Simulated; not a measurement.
Run report: AlH$_{4}$ClO$_{3}$, geometry relaxation

System: AlH$_{4}$ClO$_{3}$.
Method: RKS PBE0-D4/def2-SVP.

The input holds or restrains some coordinates. Figures and captions count atoms from 1; the log counts them from 0 in places.

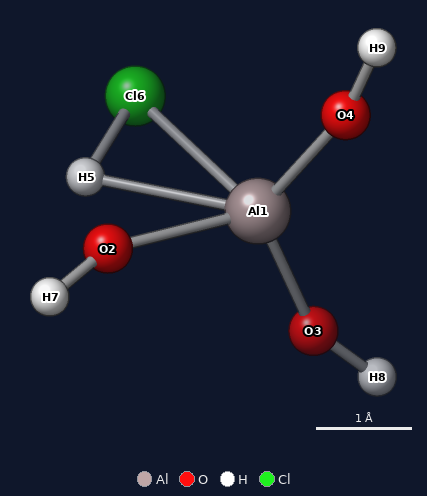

Figure 1. The starting structure (ball-and-stick view, seen at a tilt; atoms are numbered from 1 in the order of the input). Sticks mark near contacts.

The input:
```yaml
crystal:
  periodic: [false, false, false]
  atoms:
    - {symbol: Al, position_ang: [-0.128800, -0.278400, 0.085300]}
    - {symbol: O, position_ang: [0.854800, 1.165600, 0.253300]}
    - {symbol: O, position_ang: [-1.556000, -0.098000, 0.892300]}
    - {symbol: O, position_ang: [0.689500, -1.695900, -0.057900]}
    - {symbol: H, position_ang: [0.337300, 1.247700, -0.918800]}
    - {symbol: Cl, position_ang: [-0.461600, 0.625700, -1.972900]}
    - {symbol: H, position_ang: [1.340100, 1.824200, 0.741000]}
    - {symbol: H, position_ang: [-2.355900, -0.405200, 1.283800]}
    - {symbol: H, position_ang: [1.280600, -2.385700, -0.306100]}
basis:
  gaussian: {orbitals: def2-SVP}
hamiltonian: {xc: pbe0, dispersion: d4}
relax: {f_tol: 0.04, max_steps: 150, escape_saddle: false, constraints: [{distance: [0, 5]}, {distance: [1, 4]}, {distance: [0, 1]}, {distance: [4, 5]}]}
```

Run on 4 threads of AMD EPYC, 149 GiB of memory available, shared host.

Launch command:
```bash
dft run in.yaml --threads 4 --pin off --events-out ev --progress --plain --max-ram 9574MiB
```

The program's output:
```
Functional definition: PBE0
  name "PBE0"
  cite "Adamo & Barone, J. Chem. Phys. 110, 6158 (1999) doi:10.1063/1.478522"
  cite "Perdew, Burke & Ernzerhof, Phys. Rev. Lett. 77, 3865 (1996) doi:10.1103/PhysRevLett.77.3865"
  parent pbe
  parameter a = 0.25
  parameter kappa = 0.804
  parameter beta = 0.06672455060314922
  exchange = (1 - a)*pbe_x(kappa = kappa, mu = beta*pi^2/3) + a*exact_x
  correlation = pbe_c(beta = beta)
978 factors; integrals over basis functions are off by at most 3.0e-4 eV
mean field evaluation 1: about -25293.9880 eV, gradient 8.4e1 eV
mean field evaluation 2: about -25278.7154 eV, gradient 1.2e2 eV
mean field evaluation 4: about -25305.8063 eV, gradient 2.1e0 eV
mean field evaluation 8: about -25305.8170 eV, gradient 1.3e-1 eV
mean field evaluation 16: about -25305.8171 eV, gradient 1.7e-5 eV
mean field -25305.81705772 eV, -929.9716239723 hartree, gradient 1.7e-5 eV, S^2 0.000000; 0 other end points of the search recorded, 0 dependent functions left out
the calculation of the forces begins
reference -25305.81708611 eV, -929.9716250158 hartree; 29, 29 occupied and 69, 69 virtual orbitals, 978 factors
relax step   1: F+E_penalty+E_count = -25305.97722711 eV  Δ(F+E_penalty+E_count) = +0.000e0 eV  max|allowed force component| = 9.211e-1 eV/Å  Δτ_max = 0.0000 Å  (25 SCF iters, accepted)
  distance Al 0 - Cl 5 held at 2.272518 Å   reaction = -5.7730e-1 eV/Å
  distance O 1 - H 4 held at 1.283887 Å   reaction = +5.2244e-1 eV/Å
  distance Al 0 - O 1 held at 1.755229 Å   reaction = -5.3496e-1 eV/Å
  distance H 4 - Cl 5 held at 1.461592 Å   reaction = -9.9863e-1 eV/Å
these checks for a lower state are left out or cut short: starts, cluster_reference, orbital_swaps, neighbouring_geometries, increment
978 factors; integrals over basis functions are off by at most 3.0e-4 eV
mean field -25305.93240978 eV, -929.9758630823 hartree, gradient 1.8e-5 eV, S^2 0.000000; 0 other end points of the search recorded, 0 dependent functions left out
[... from here on the field's lines of each further geometry are left out, up to the last ...]
relax step   2: F+E_penalty+E_count = -25306.09183993 eV  Δ(F+E_penalty+E_count) = -1.146e-1 eV  max|allowed force component| = 4.666e-1 eV/Å  Δτ_max = 0.1027 Å  (25 SCF iters, accepted)
relax step   3: F+E_penalty+E_count = -25306.12752221 eV  Δ(F+E_penalty+E_count) = -3.568e-2 eV  max|allowed force component| = 2.643e-1 eV/Å  Δτ_max = 0.0725 Å  (25 SCF iters, accepted)
relax step   4: F+E_penalty+E_count = -25306.21856909 eV  Δ(F+E_penalty+E_count) = -9.105e-2 eV  max|allowed force component| = 8.979e-1 eV/Å  Δτ_max = 0.2000 Å  (30 SCF iters, accepted)
relax step   5: F+E_penalty+E_count = -25306.25253141 eV  Δ(F+E_penalty+E_count) = -3.396e-2 eV  max|allowed force component| = 6.150e-1 eV/Å  Δτ_max = 0.0374 Å  (26 SCF iters, accepted)
relax step   6: F+E_penalty+E_count = -25306.33829960 eV  Δ(F+E_penalty+E_count) = -8.577e-2 eV  max|allowed force component| = 2.946e-1 eV/Å  Δτ_max = 0.2000 Å  (27 SCF iters, accepted)
relax step   7: F+E_penalty+E_count = -25306.35002222 eV  Δ(F+E_penalty+E_count) = -1.172e-2 eV  max|allowed force component| = 2.029e-1 eV/Å  Δτ_max = 0.2000 Å  (27 SCF iters, accepted)
relax step   8: F+E_penalty+E_count = -25306.35789301 eV  Δ(F+E_penalty+E_count) = -7.871e-3 eV  max|allowed force component| = 1.422e-1 eV/Å  Δτ_max = 0.1375 Å  (26 SCF iters, accepted)
the calculation of the forces begins
reference -25306.20433070 eV, -929.9858559917 hartree; 29, 29 occupied and 69, 69 virtual orbitals, 978 factors
relax step   9: F+E_penalty+E_count = -25306.36333011 eV  Δ(F+E_penalty+E_count) = -5.437e-3 eV  max|allowed force component| = 2.497e-2 eV/Å  Δτ_max = 0.0465 Å  (25 SCF iters, accepted)
```

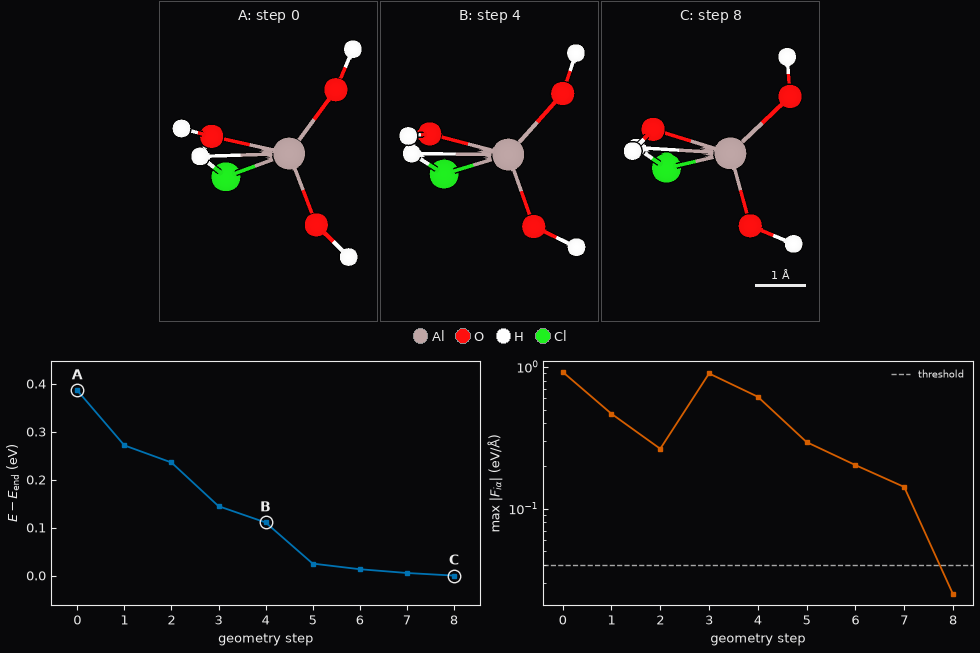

Figure 2. Frames of the restrained relaxation (ball-and-stick view, seen at a tilt) above the curves, on which the letters mark them (the first geometry is step 0 here and step 1 in the log).

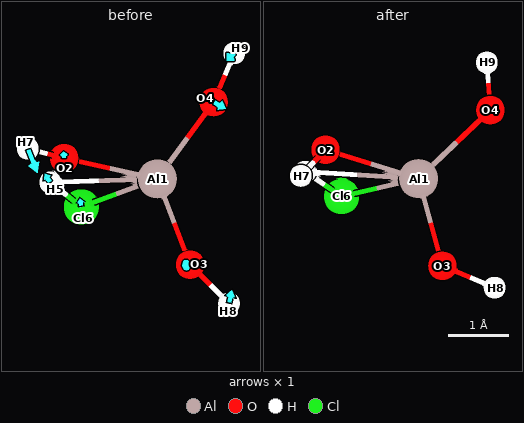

Figure 3. Before (left) and after (right) the restrained relaxation, at one scale (ball-and-stick view, seen at a tilt). The teal arrows give the displacements, at true length. The largest move after the best rigid fit is that of H7, 0.50 Å. Largest moves by element: H 0.50 Å, O 0.29 Å, Cl 0.18 Å, Al 0.02 Å. Among the contacts that change: Al1–H5 1.885 → 2.006 Å, Al1–O4 1.643 → 1.700 Å, Al1–O3 1.649 → 1.704 Å, O3–H8 0.942 → 0.958 Å. Among the angles that change: Al1–O4–H9 165.4° → 127.9°, Al1–O2–H7 154.6° → 121.8°, Al1–O3–H8 154.5° → 123.0°. After 8 geometry steps the energy has fallen by 0.386 eV. The largest force component goes from 0.92 to 0.025 eV/Å. (Atoms are counted from 1 in the order of the input.)

```
  distance Al 0 - Cl 5 held at 2.272518 Å   reaction = -7.6832e-1 eV/Å
  distance O 1 - H 4 held at 1.283887 Å   reaction = +3.8500e-1 eV/Å
  distance Al 0 - O 1 held at 1.755229 Å   reaction = -1.4783e0 eV/Å
  distance H 4 - Cl 5 held at 1.461592 Å   reaction = -1.2963e0 eV/Å
978 factors; integrals over basis functions are off by at most 3.6e-4 eV
mean field -25306.20430303 eV, -929.9858549751 hartree, gradient 1.1e-5 eV, S^2 0.000000; 1 other end points of the search recorded, 0 dependent functions left out
the calculation of the forces begins
reference -25306.20433070 eV, -929.9858559917 hartree; 29, 29 occupied and 69, 69 virtual orbitals, 978 factors
Total energy: -25306.36335777 eV, -929.9917001290 hartree
Atom 0 at    -0.117050    -0.264496     0.091167 Å, force    -0.845714    -1.440411     0.651912 eV/Å
Atom 1 at     0.976233     1.106533     0.167586 Å, force     0.801356     1.204083    -0.296342 eV/Å
Atom 2 at    -1.475386     0.103479     1.052172 Å, force    -0.011765    -0.003184    -0.011897 eV/Å
Atom 3 at     0.494205    -1.850458     0.087148 Å, force    -0.001930     0.024967    -0.008166 eV/Å
Atom 4 at     0.527895     1.273045    -1.023897 Å, force     0.865823     0.544727     1.232954 eV/Å
Atom 5 at    -0.302115     0.582902    -2.009310 Å, force    -0.805587    -0.340370    -1.582608 eV/Å
Atom 6 at     0.848783     1.823639     0.798928 Å, force     0.006462    -0.004421     0.011715 eV/Å
Atom 7 at    -2.116368    -0.554326     1.322823 Å, force    -0.006672    -0.000166     0.004751 eV/Å
Atom 8 at     1.163802    -2.220318    -0.486617 Å, force    -0.001974     0.014775    -0.002318 eV/Å
Dipole moment:     0.199534     0.233868    -0.028671 e Å
```

Trajectory as extended XYZ (Å, eV, eV/Å), 9 frames, from step=1 to step=9:
```
9
Properties=species:S:1:pos:R:3:forces:R:3 step=1 energy=-25305.97723
Al   -0.1288   -0.2784    0.0853   -0.3007  -0.8616   0.5613
O     0.8548    1.1656    0.2533    0.0495   0.3106  -0.8526
O    -1.5560   -0.0980    0.8923   -0.4766   0.3355   0.4579
O     0.6895   -1.6959   -0.0579    0.2201  -0.6556   0.1439
H     0.3373    1.2477   -0.9188    1.1164   1.3127   0.6697
Cl   -0.4616    0.6257   -1.9729   -0.5051  -0.1426  -1.0801
H     1.3401    1.8242    0.7410   -0.0350   0.0925   0.1245
H    -2.3559   -0.4052    1.2838   -0.2270  -0.2772   0.0802
H     1.2806   -2.3857   -0.3061    0.1585  -0.1143  -0.1048
9
Properties=species:S:1:pos:R:3:forces:R:3 step=2 energy=-25306.09184
Al   -0.1461   -0.2844    0.0776   -0.3699  -0.8866   0.4804
O     0.8379    1.1616    0.2244    0.4382   0.9136  -0.6921
O    -1.5693   -0.1104    0.9170   -0.3739   0.2605   0.3407
O     0.6831   -1.7104   -0.0451    0.1153  -0.4666   0.1319
H     0.3879    1.3228   -0.9672    0.9088   0.6795   1.0835
Cl   -0.4322    0.6512   -1.9735   -0.6758  -0.2043  -1.3653
H     1.3214    1.8090    0.7357   -0.1016  -0.1015   0.1357
H    -2.3607   -0.4372    1.3211    0.0062  -0.2118  -0.0402
H     1.2780   -2.4021   -0.2899    0.0527   0.0172  -0.0746
9
Properties=species:S:1:pos:R:3:forces:R:3 step=3 energy=-25306.12752
Al   -0.1607   -0.2766    0.0644   -0.4556  -1.1640   0.5989
O     0.8316    1.1653    0.1951    0.6601   1.1831  -0.5220
O    -1.5799   -0.1135    0.9417   -0.1085   0.2643   0.1230
O     0.6721   -1.7194   -0.0308   -0.0947  -0.1268   0.1388
H     0.4286    1.3676   -1.0070    0.7760   0.3886   1.2575
Cl   -0.4070    0.6738   -1.9851   -0.7870  -0.2574  -1.5259
H     1.3016    1.7944    0.7441   -0.1300  -0.1654   0.1200
H    -2.3539   -0.4791    1.3523    0.1135  -0.1881  -0.1068
H     1.2676   -2.4125   -0.2746    0.0262   0.0657  -0.0834
9
Properties=species:S:1:pos:R:3:forces:R:3 step=4 energy=-25306.21857
Al   -0.1360   -0.2284    0.0789   -0.5008  -1.6412   0.4506
O     0.8997    1.1884    0.1090    1.0119   1.4988   0.6866
O    -1.5521   -0.0096    0.9884   -0.7590  -0.4035   0.4395
O     0.5935   -1.7519    0.0574   -0.1191   0.0334   0.1218
H     0.4484    1.4108   -1.0722    0.6459   0.3124   1.0666
Cl   -0.3918    0.6552   -1.9992   -0.7734  -0.2284  -1.5603
H     1.1908    1.7778    0.8336   -0.3318  -0.4378  -0.7266
H    -2.2349   -0.6318    1.3019    0.8979   0.5846  -0.4318
H     1.1823   -2.4105   -0.2979   -0.0715   0.2818  -0.0464
9
Properties=species:S:1:pos:R:3:forces:R:3 step=5 energy=-25306.25253
Al   -0.1371   -0.2398    0.0659   -0.5321  -1.4158   0.5694
O     0.8998    1.1750    0.1286    0.8882   1.3217   0.2772
O    -1.5424    0.0062    0.9820   -0.5823  -0.2410   0.3490
O     0.5914   -1.7561    0.0532   -0.0957  -0.1019   0.1154
H     0.4400    1.3802   -1.0524    0.7390   0.4784   1.0817
Cl   -0.3927    0.6528   -2.0083   -0.7203  -0.2484  -1.4583
H     1.1686    1.7876    0.8356   -0.2907  -0.3526  -0.5403
H    -2.2181   -0.6073    1.3055    0.6150   0.3562  -0.3193
H     1.1906   -2.3986   -0.3102   -0.0211   0.2034  -0.0749
9
Properties=species:S:1:pos:R:3:forces:R:3 step=6 energy=-25306.33830
Al   -0.1491   -0.2352    0.1059   -0.6819  -1.3849   0.5819
O     0.9378    1.1418    0.1631    0.7762   1.1688  -0.1639
O    -1.5523    0.0759    1.0283    0.0217  -0.1401   0.0134
O     0.5034   -1.8006    0.0814    0.1277  -0.2016  -0.0207
H     0.5079    1.2958   -1.0369    0.7939   0.5600   1.1176
Cl   -0.3046    0.5720   -2.0127   -0.7491  -0.2616  -1.4938
H     1.0298    1.8543    0.8079   -0.1135  -0.1546  -0.1424
H    -2.1253   -0.6394    1.3165    0.0644   0.1194  -0.0441
H     1.1523   -2.2645   -0.4536   -0.2393   0.2946   0.1520
9
Properties=species:S:1:pos:R:3:forces:R:3 step=7 energy=-25306.35002
Al   -0.0999   -0.2898    0.1111   -0.5796  -1.3799   0.6214
O     0.9499    1.1155    0.1735    0.8114   1.1853  -0.3463
O    -1.4302    0.1128    1.0893   -0.2029  -0.0873   0.0265
O     0.5844   -1.8485    0.1122   -0.0681   0.0125  -0.0579
H     0.4849    1.2654   -1.0138    0.8939   0.6070   1.2848
Cl   -0.2957    0.5234   -2.0019   -0.8168  -0.3987  -1.5941
H     0.8358    1.8114    0.8302   -0.0320   0.0219  -0.0293
H    -2.1722   -0.4653    1.2685    0.0344  -0.0073   0.0298
H     1.1431   -2.2249   -0.5690   -0.0404   0.0465   0.0650
9
Properties=species:S:1:pos:R:3:forces:R:3 step=8 energy=-25306.35789
Al   -0.0989   -0.2592    0.0964   -1.0115  -1.4917   0.6388
O     0.9864    1.1181    0.1738    0.7733   1.0959  -0.3632
O    -1.4606    0.1042    1.0553    0.0124   0.0556  -0.0045
O     0.4638   -1.8616    0.0765    0.1356   0.0001  -0.0197
H     0.5313    1.2709   -1.0170    0.8875   0.5669   1.1727
Cl   -0.2785    0.5702   -2.0117   -0.7891  -0.3188  -1.5637
H     0.8043    1.8336    0.7901    0.0153   0.1067   0.1236
H    -2.0934   -0.5596    1.3302   -0.0075  -0.0048  -0.0010
H     1.1457   -2.2165   -0.4936   -0.0162  -0.0100   0.0169
9
Properties=species:S:1:pos:R:3:forces:R:3 step=9 energy=-25306.36333
Al   -0.1171   -0.2645    0.0912   -0.8457  -1.4404   0.6519
O     0.9762    1.1065    0.1676    0.8014   1.2041  -0.2963
O    -1.4754    0.1035    1.0522   -0.0118  -0.0032  -0.0119
O     0.4942   -1.8505    0.0871   -0.0019   0.0250  -0.0082
H     0.5279    1.2730   -1.0239    0.8658   0.5447   1.2330
Cl   -0.3021    0.5829   -2.0093   -0.8056  -0.3404  -1.5826
H     0.8488    1.8236    0.7989    0.0065  -0.0044   0.0117
H    -2.1164   -0.5543    1.3228   -0.0067  -0.0002   0.0048
H     1.1638   -2.2203   -0.4866   -0.0020   0.0148  -0.0023
```

Summary:

- outcome: converged under the restraints of the input
- total energy: −25306.3634 eV
- mean-field energy: −25306.2043 eV
- dispersion energy: −0.1590 eV
- SCF solution under orbital rotations: stable
- largest force (length of the vector) at the end, held atoms and coordinates included: 1.808 eV/Å
- dipole moment: 1.48 D
- wall time: 7 s (CPU time 22 s)
- peak memory: 0.22 GiB
